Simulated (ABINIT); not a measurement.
# AgBr (Fm-3m): G0W0 with and without spin-orbit coupling

Is the spin-orbit change of the gap of AgBr (Fm-3m) the same in DFT and in GW?

Program: ABINIT 10.8.3. Level of theory: PBE and many-body steps on it, plane waves. Results are calculated unless marked as measured.

The database entry behind the starting cell differs from later determinations by our own check (about 0.6 % short of the room-temperature cell), so it need not match the best structure at ambient conditions.

## 1. Set-up

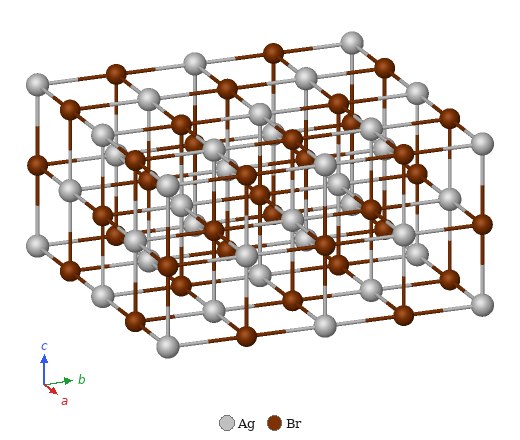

Start, viewed from a free direction; silver light grey, bromine brown. 2×2×1 cells are drawn. This picture shows the conventional cell, with its axes. Some periodic images of atoms are drawn too.

The cell and positions come from the Crystallography Open Database and are kept as given unless a step says otherwise.

## 2. Empty states on the mesh, 4×4×4 mesh, 112 bands

This step: ABINIT 10.8.3; DFT, PBE, plane waves, norm-conserving pseudopotentials.

The sums over transitions need many empty states on a uniform mesh; this step solves for them.

Contents of run.abi:

```
acell 3*1.0 Angstrom
rprim 
  -0.000000000000 2.870150000000 2.870150000000
  2.870150000000 0.000000000000 2.870150000000
  2.870150000000 2.870150000000 0.000000000000
ntypat 2
znucl 47 35
natom 2
typat 1 2
xred 
  0.000000000000 0.000000000000 0.000000000000
  0.500000000000 0.500000000000 0.500000000000
pp_dirpath "pseudos"
pseudos "Ag.upf, Br.upf"
ecut 37
ngkpt 4 4 4
nshiftk 1
shiftk 0 0 0
kptopt 1
chksymbreak 0
irdden 1
istwfk *1
nband 112
prtvol 0
optdriver 6
gwr_task "HDIAGO"
paral_kgb 0
occopt 1
indata_prefix "in"
outdata_prefix "out"
tmpdata_prefix "tmp"
```

On the command line:

```sh
$ OMP_NUM_THREADS=1 mpirun -n 4 abinit run.abi > log
```

Numbers of over 12 decimals in the logs are rounded to 6 here.

The log of the run:

```text
.Version 10.8.3 of ABINIT. v10.8.2 released Aug 2026.

 Symmetries : space group Fm -3 m (#225); Bravais cF (face-center cubic)
[... echo of the input left out ...]
== DATASET  1 ==================================================================
-   mpi_nproc: 4, omp_nthreads: 1 (-1 if OMP is not activated)

--- !DatasetInfo
iteration_state: {dtset: 1, }
dimensions: {natom: 2, nkpt: 8, mband: 112, nsppol: 1, nspinor: 1, nspden: 1, mpw: 3479, }
cutoff_energies: {ecut:  37.0, pawecutdg:  -1.0, }
[...]
Indirect band gap semiconductor
 Fundamental gap:     0.672 (eV)
   VBM:     4.902 (eV) at k: [ 5.0000E-01,  0.0000E+00,  0.0000E+00]
   CBM:     5.574 (eV) at k: [ 0.0000E+00,  0.0000E+00,  0.0000E+00]
 Direct gap:         2.604 (eV) at k: [ 0.0000E+00,  0.0000E+00,  0.0000E+00]

== END DATASET(S) ==============================================================
================================================================================

 -outvars: echo values of variables after computation  --------
           etotal      0.0000000000E+00
            nband         112
             nkpt           8
          spgroup         225
 [... the other variables as echoed above ...]

 Calculation completed.
```

The job ended after 62 s (4 MPI ranks of Arm Neoverse V1, shared host; peak memory 2.8 GiB).

This step gave:

| Item | Value |
| --- | --- |
| gap | 0.6721 eV |
| k of the valence top | 0.5, 0, 0 |
| k of the conduction bottom | 0, 0, 0 |
| least direct gap | 2.604 eV |
| k points computed | 8 |
| lowest point of the top converged band, above the valence top | 80.7831 eV |

On this mesh the gap is 0.672 eV.

The density comes from a self-consistent run that is not shown.

## 3. Screening, 4×4×4 mesh, 104 bands, screening to 149.7 eV

The RPA dielectric matrix is built and inverted for each q.

This step: RPA screening on PBE, plane waves, norm-conserving pseudopotentials.

run.abi: that of step 2 with these lines changed.

```diff
@@ -20,10 +20,11 @@
 chksymbreak 0
-irdden 1
 istwfk *1
-nband 112
-prtvol 0
-optdriver 6
-gwr_task "HDIAGO"
-paral_kgb 0
 occopt 1
+irdwfk 1
+optdriver 3
+nband 104
+ecuteps 5.5
+inclvkb 0
+awtr 1
+symchi 1
 indata_prefix "in"
```

The log of the run:

```text
.Version 10.8.3 of ABINIT. v10.8.2 released Aug 2026.

 Symmetries : space group Fm -3 m (#225); Bravais cF (face-center cubic)
[... echo of the input left out ...]
== DATASET  1 ==================================================================
-   mpi_nproc: 4, omp_nthreads: 1 (-1 if OMP is not activated)

--- !DatasetInfo
iteration_state: {dtset: 1, }
dimensions: {natom: 2, nkpt: 8, mband: 104, nsppol: 1, nspinor: 1, nspden: 1, mpw: 3479, }
cutoff_energies: {ecut:  37.0, pawecutdg:  -1.0, }
electrons: {nelect:   2.60000000E+01, charge:   0.00000000E+00, occopt:   1.00000000E+00, tsmear:   1.00000000E-02, }

 SCREENING: Calculation of the susceptibility and dielectric matrices

 Based on a program developped by R.W. Godby, V. Olevano, G. Onida, and L. Reining.
 Incorporated in ABINIT by V. Olevano, G.-M. Rignanese, and M. Torrent.
.Using double precision arithmetic ; gwpc =  8

[... cell and pseudopotentials left out ...]
--------------------------------------------------------------------------------

 ==== K-mesh for the wavefunctions ====
 Number of points in the irreducible wedge :     8
[... list of points left out ...]
 Together with 48 symmetry operations and time-reversal symmetry
 yields    64 points in the full Brillouin Zone.

 ==== Q-mesh for the screening function ====
 Number of points in the irreducible wedge :     8
[... list of points left out ...]
 Together with 48 symmetry operations and time-reversal symmetry
 yields    64 points in the full Brillouin Zone.

 setmesh: FFT mesh size selected  =    30x   30x   30
          total number of points  =        27000

 vcoul_init : cutoff-mode = AUXILIARY_FUNCTION
 q-points for optical limit:   1
     1)      0.000010    0.000020    0.000030

- screening: taking advantage of time-reversal symmetry
- Maximum band index for partially occupied states nbvw = 13
- Remaining bands to be divided among processors   nbcw = 91
- Number of bands treated by each node ~22

 Number of electrons calculated from density =   26.0000; Expected =   26.0000
 average of density, n =  0.081477
 r_s =    1.4310
 omega_plasma =   27.5342 [eV]

 calculating chi0 at frequencies [eV] :
  1    0.000000E+00    0.000000E+00
  2    0.000000E+00    2.753418E+01

--------------------------------------------------------------------------------
  q-point number  1        q = ( 0.000000, 0.000000, 0.000000) [r.l.u.]
--------------------------------------------------------------------------------
[... chi0 elements left out ...]
 For q-point:  0.000010 0.000020 0.000030
  dielectric constant =   6.8028
  dielectric constant without local fields =   7.3408

  Average fulfillment of the sum rule on Im[epsilon] for q-point    1 :     67.31  [%]
[... wings left out ...]
  q-point number  2        q = ( 0.250000, 0.000000, 0.000000) [r.l.u.]
--------------------------------------------------------------------------------
[... chi0 elements left out ...]
  Average fulfillment of the sum rule on Im[epsilon] for q-point    2 :     80.36  [%]

 [... 6 further q-points ...]
```

It took 26 s on 4 MPI ranks; peak memory 0.89 GiB; 1.7 min of CPU time.

This step gave:

```
ε∞ with local fields, on this mesh, along the program's q direction : 6.803
the same without local fields                                       : 7.341
plasma frequency                                                    : 27.53 eV
plane waves in the screening matrix                                 : 181
```

Local fields lower ε∞ by 7 %. On a Γ-centred mesh this coarse the value itself is usually too large, while a short band sum pulls it down.

## 4. Scalar-relativistic

The self-energy is evaluated for the states that the input lists, and the levels follow from it, in one-shot runs by the linearised quasiparticle equation.

This step: G0W0 on PBE, plane waves, norm-conserving pseudopotentials.

run.abi: that of step 3 with these lines changed.

```diff
@@ -23,8 +23,17 @@
 irdwfk 1
-optdriver 3
+optdriver 4
 nband 104
+gwcalctyp 0
+ecutsigx 37
+symsigma 1
+nkptgw 2
+kptgw 
+  0.5000000000 0.0000000000 0.0000000000
+  0.0000000000 0.0000000000 0.0000000000
+bdgw 
+  12 15
+  11 17
 ecuteps 5.5
-inclvkb 0
-awtr 1
-symchi 1
+irdscr 1
+ppmodel 1
 indata_prefix "in"
```

The log of the run:

```text
.Version 10.8.3 of ABINIT. v10.8.2 released Aug 2026.

 Symmetries : space group Fm -3 m (#225); Bravais cF (face-center cubic)
[... echo of the input left out ...]
== DATASET  1 ==================================================================
-   mpi_nproc: 4, omp_nthreads: 1 (-1 if OMP is not activated)

--- !DatasetInfo
iteration_state: {dtset: 1, }
dimensions: {natom: 2, nkpt: 8, mband: 104, nsppol: 1, nspinor: 1, nspden: 1, mpw: 3479, }
cutoff_energies: {ecut:  37.0, pawecutdg:  -1.0, }
electrons: {nelect:   2.60000000E+01, charge:   0.00000000E+00, occopt:   1.00000000E+00, tsmear:   1.00000000E-02, }

 SIGMA: Calculation of the GW corrections

 Based on a program developped by R.W. Godby, V. Olevano, G. Onida, and L. Reining.
 Incorporated in ABINIT by V. Olevano, G.-M. Rignanese, and M. Torrent.
.Using double precision arithmetic ; gwpc =  8

[... cell and pseudopotentials left out ...]
--------------------------------------------------------------------------------

 ==== K-mesh for the wavefunctions ====
 Number of points in the irreducible wedge :     8
[... list of points left out ...]
 Together with 48 symmetry operations and time-reversal symmetry
 yields    64 points in the full Brillouin Zone.

 ==== Q-mesh for screening function ====
 Number of points in the irreducible wedge :     8
[... list of points left out ...]
 Together with 48 symmetry operations and time-reversal symmetry
 yields    64 points in the full Brillouin Zone.

 vcoul_init : cutoff-mode = AUXILIARY_FUNCTION
 q-points for optical limit:   1
     1)      0.000010    0.000020    0.000030
 setmesh: FFT mesh size selected  =    45x   45x   45
          total number of points  =        91125

 Number of electrons calculated from density =   26.0000; Expected =   26.0000
 average of density, n =  0.081477
 r_s =    1.4310
 omega_plasma =   27.5342 [eV]

 === KS Band Gaps ===
  >>>> For spin  1
   Minimum direct gap =   2.6040 [eV], located at k-point      :   0.0000  0.0000  0.0000
   Fundamental gap    =   0.6721 [eV], Top of valence bands at :   0.5000  0.0000  0.0000
                                       Bottom of conduction at :   0.0000  0.0000  0.0000
 SIGMA fundamental parameters:
 PLASMON POLE MODEL  1
 number of plane-waves for SigmaX                 3479
 number of plane-waves for SigmaC and W            181
 number of plane-waves for wavefunctions          3479
 number of bands                                   104
 number of independent spin polarizations            1
 number of spinorial components                      1
 number of k-points in IBZ                           8
 number of q-points in IBZ                           8
 number of symmetry operations                      48
 number of k-points in BZ                           64
 number of q-points in BZ                           64
 number of frequencies for dSigma/dE                 9
 frequency step for dSigma/dE [eV]                0.25
 number of omega for Sigma on real axis              0
 max omega for Sigma on real axis  [eV]           0.00
 zcut for avoiding poles [eV]                     0.10

 EPSILON^-1 parameters (SCR file):
 dimension of the eps^-1 matrix on file            181
 dimension of the eps^-1 matrix used               181
 number of plane-waves for wavefunctions          3479
 number of bands                                   104
 number of q-points in IBZ                           8
 number of frequencies                               2
 number of real frequencies                          1
 number of imag frequencies                          1

 matrix elements of self-energy operator (all in [eV])

 Perturbative Calculation

--- !SelfEnergy_ee
iteration_state: {dtset: 1, }
kpoint     : [   0.500,    0.000,    0.000, ]
spin       : 1
KS_gap     :    3.739
QP_gap     :    4.477
Delta_QP_KS:    0.738
data: !SigmaeeData |
     Band     E0 <VxcDFT>   SigX SigC(E0)      Z dSigC/dE  Sig(E)    E-E0       E
       12   4.902 -19.825 -24.070   3.488   0.799  -0.252 -20.430  -0.604   4.297
       13   4.902 -19.825 -24.070   3.488   0.799  -0.252 -20.430  -0.604   4.297
       14   8.640  -8.808  -4.761  -3.886   0.832  -0.201  -8.674   0.134   8.775
       15  11.496 -13.328  -7.291  -5.006   0.800  -0.250 -12.503   0.825  12.321

--- !SelfEnergy_ee
iteration_state: {dtset: 1, }
kpoint     : [   0.000,    0.000,    0.000, ]
spin       : 1
KS_gap     :    2.604
QP_gap     :    3.720
Delta_QP_KS:    1.116
data: !SigmaeeData |
     Band     E0 <VxcDFT>   SigX SigC(E0)      Z dSigC/dE  Sig(E)    E-E0       E
       11   2.970 -13.222 -16.694   2.466   0.798  -0.254 -14.024  -0.803   2.167
       12   2.970 -13.222 -16.694   2.466   0.798  -0.254 -14.024  -0.803   2.167
       13   2.970 -13.222 -16.694   2.466   0.798  -0.254 -14.024  -0.803   2.167
       14   5.574 -10.605  -6.493  -3.733   0.826  -0.210 -10.291   0.313   5.887
       15  14.829 -11.431  -6.553  -4.291   0.820  -0.219 -10.950   0.481  15.309
       16  14.829 -11.431  -6.553  -4.291   0.820  -0.219 -10.950   0.481  15.309
       17  14.829 -11.431  -6.553  -4.291   0.820  -0.219 -10.950   0.481  15.309

== END DATASET(S) ==============================================================
================================================================================

 -outvars: echo values of variables after computation  --------
           etotal      0.0000000000E+00
            nband         104
             nkpt           8
          spgroup         225
 [... the other variables as echoed above ...]

 Calculation completed.
```

Wall time 8.3 s (4 MPI ranks); peak memory 0.88 GiB; 33 s of CPU time.

Numbers from this step:

```
G0W0 gap on the points computed              : 1.590 eV
starting gap on the mesh                     : 0.6721 eV
k of the valence top                         : 0.5, 0, 0
k of the conduction bottom                   : 0, 0, 0
Z at the valence top                         : 0.799
Z at the conduction bottom                   : 0.826
least direct G0W0 gap on the computed points : 3.720 eV
```

The gap on the mesh goes from 0.67 eV to 1.59 eV, a correction of +0.92 eV.

## 5. Empty states on the mesh, 4×4×4 mesh, 228 bands

This step: DFT, PBE with spin-orbit coupling, plane waves, norm-conserving pseudopotentials.

run.abi: that of step 4 with these lines changed.

```diff
@@ -15,2 +15,3 @@
 ecut 37
+nspinor 2
 ngkpt 4 4 4
@@ -20,20 +21,10 @@
 chksymbreak 0
+iscf -2
+irdden 1
 istwfk *1
-occopt 1
-irdwfk 1
-optdriver 4
-nband 104
-gwcalctyp 0
-ecutsigx 37
-symsigma 1
-nkptgw 2
-kptgw 
-  0.5000000000 0.0000000000 0.0000000000
-  0.0000000000 0.0000000000 0.0000000000
-bdgw 
-  12 15
-  11 17
-ecuteps 5.5
-irdscr 1
-ppmodel 1
+nband 228
+nbdbuf 20
+tolwfr 1e-09
+nstep 60
+prtvol 0
 indata_prefix "in"
```

The log of the run:

```text
.Version 10.8.3 of ABINIT. v10.8.2 released Aug 2026.

 Symmetries : space group Fm -3 m (#225); Bravais cF (face-center cubic)
[... echo of the input left out ...]
== DATASET  1 ==================================================================
-   mpi_nproc: 4, omp_nthreads: 1 (-1 if OMP is not activated)

--- !DatasetInfo
iteration_state: {dtset: 1, }
dimensions: {natom: 2, nkpt: 8, mband: 228, nsppol: 1, nspinor: 2, nspden: 1, mpw: 3479, }
cutoff_energies: {ecut:  37.0, pawecutdg:  -1.0, }
[...]
3.18098    3.18098    3.18098    3.18098    3.20614    3.20614    3.20614    3.20614
   3.26849    3.26849    3.26849    3.26849    3.26850    3.26851    3.31136    3.31179
   3.31512    3.31515    3.31529    3.31905
 prteigrs : prtvol=0 or 1, do not print more k-points.

== END DATASET(S) ==============================================================
================================================================================

 -outvars: echo values of variables after computation  --------
            nband         228
             nkpt           8
          spgroup         225
 [... the other variables as echoed above ...]

 Calculation completed.
```

The job ended after 3.2 min (4 MPI ranks; peak memory 0.59 GiB; 13 min of CPU time).

Numbers from this step:

```
gap                                                           : 0.5878 eV
k of the valence top                                          : 0.5, 0, 0
k of the conduction bottom                                    : 0, 0, 0
least direct gap                                              : 2.426 eV
k points computed                                             : 8
lowest point of the top converged band, above the valence top : 80.6965 eV
```

On this mesh the gap is 0.588 eV.

The density comes from a self-consistent run that is not shown, made with spin-orbit coupling and fully relativistic files.

## 6. Screening, 4×4×4 mesh, 208 bands, screening to 149.7 eV

This step: RPA screening on PBE with spin-orbit coupling, plane waves, norm-conserving pseudopotentials.

run.abi: that of step 5 with these lines changed.

```diff
@@ -21,10 +21,11 @@
 chksymbreak 0
-iscf -2
-irdden 1
 istwfk *1
-nband 228
-nbdbuf 20
-tolwfr 1e-09
-nstep 60
-prtvol 0
+occopt 1
+irdwfk 1
+optdriver 3
+nband 208
+ecuteps 5.5
+inclvkb 0
+awtr 1
+symchi 1
 indata_prefix "in"
```

The log of the run:

```text
.Version 10.8.3 of ABINIT. v10.8.2 released Aug 2026.

 Symmetries : space group Fm -3 m (#225); Bravais cF (face-center cubic)
[... echo of the input left out ...]
== DATASET  1 ==================================================================
-   mpi_nproc: 4, omp_nthreads: 1 (-1 if OMP is not activated)

--- !DatasetInfo
iteration_state: {dtset: 1, }
dimensions: {natom: 2, nkpt: 8, mband: 208, nsppol: 1, nspinor: 2, nspden: 1, mpw: 3479, }
cutoff_energies: {ecut:  37.0, pawecutdg:  -1.0, }
electrons: {nelect:   2.60000000E+01, charge:   0.00000000E+00, occopt:   1.00000000E+00, tsmear:   1.00000000E-02, }

 SCREENING: Calculation of the susceptibility and dielectric matrices

 Based on a program developped by R.W. Godby, V. Olevano, G. Onida, and L. Reining.
 Incorporated in ABINIT by V. Olevano, G.-M. Rignanese, and M. Torrent.
.Using double precision arithmetic ; gwpc =  8

[... cell and pseudopotentials left out ...]
--------------------------------------------------------------------------------

 ==== K-mesh for the wavefunctions ====
 Number of points in the irreducible wedge :     8
[... list of points left out ...]
 Together with 48 symmetry operations and time-reversal symmetry
 yields    64 points in the full Brillouin Zone.

 ==== Q-mesh for the screening function ====
 Number of points in the irreducible wedge :     8
[... list of points left out ...]
 Together with 48 symmetry operations and time-reversal symmetry
 yields    64 points in the full Brillouin Zone.

 setmesh: FFT mesh size selected  =    30x   30x   30
          total number of points  =        27000

 vcoul_init : cutoff-mode = AUXILIARY_FUNCTION
 q-points for optical limit:   1
     1)      0.000010    0.000020    0.000030

- screening: taking advantage of time-reversal symmetry
- Maximum band index for partially occupied states nbvw = 26
- Remaining bands to be divided among processors   nbcw = 182
- Number of bands treated by each node ~45

 Number of electrons calculated from density =   26.0000; Expected =   26.0000
 average of density, n =  0.081477
 r_s =    1.4310
 omega_plasma =   27.5342 [eV]

 calculating chi0 at frequencies [eV] :
  1    0.000000E+00    0.000000E+00
  2    0.000000E+00    2.753418E+01

--------------------------------------------------------------------------------
  q-point number  1        q = ( 0.000000, 0.000000, 0.000000) [r.l.u.]
--------------------------------------------------------------------------------
[... chi0 elements left out ...]
 For q-point:  0.000010 0.000020 0.000030
  dielectric constant =   6.8618
  dielectric constant without local fields =   7.4001

  Average fulfillment of the sum rule on Im[epsilon] for q-point    1 :     67.35  [%]
[... wings left out ...]
  q-point number  2        q = ( 0.250000, 0.000000, 0.000000) [r.l.u.]
--------------------------------------------------------------------------------
[... chi0 elements left out ...]
  Average fulfillment of the sum rule on Im[epsilon] for q-point    2 :     80.67  [%]

 [... 6 further q-points ...]
```

It took 4.1 min on 4 MPI ranks; peak memory 2.5 GiB; 16 min of CPU time.

This step gave:

* ε∞ with local fields, on this mesh, along the program's q direction: 6.862
* the same without local fields: 7.400
* plasma frequency: 27.53 eV
* plane waves in the screening matrix: 181

(Continued in part 2 of 2.)

[Paths, hosts, dates, memory and timing lines, banners, echoed tables and standing remarks are left out of the program output.]

[Logs are printed without paths, hosts, clocks, repeated set-up lines and the standing remarks that a program may print on its own settings, such as how far it seeks lower states.]

[Runs of the session that timed out or met a known fault of the program may be left out.]

[Hosts, paths, dates, database ids (printed as entryN), source tags and the programs' standing remarks are cut or masked in the printed files.]

[G0W0 gaps are taken among the corrected bands and points alone; a level outside them can change the order at an edge.]

[Where the unnamed code stands beside ABINIT at settings called matched, ABINIT's density can come from a denser mesh and the files from another edition; pairs whose starting gaps differed by over 0.03 eV were left out, so agreement reads better than it is.]
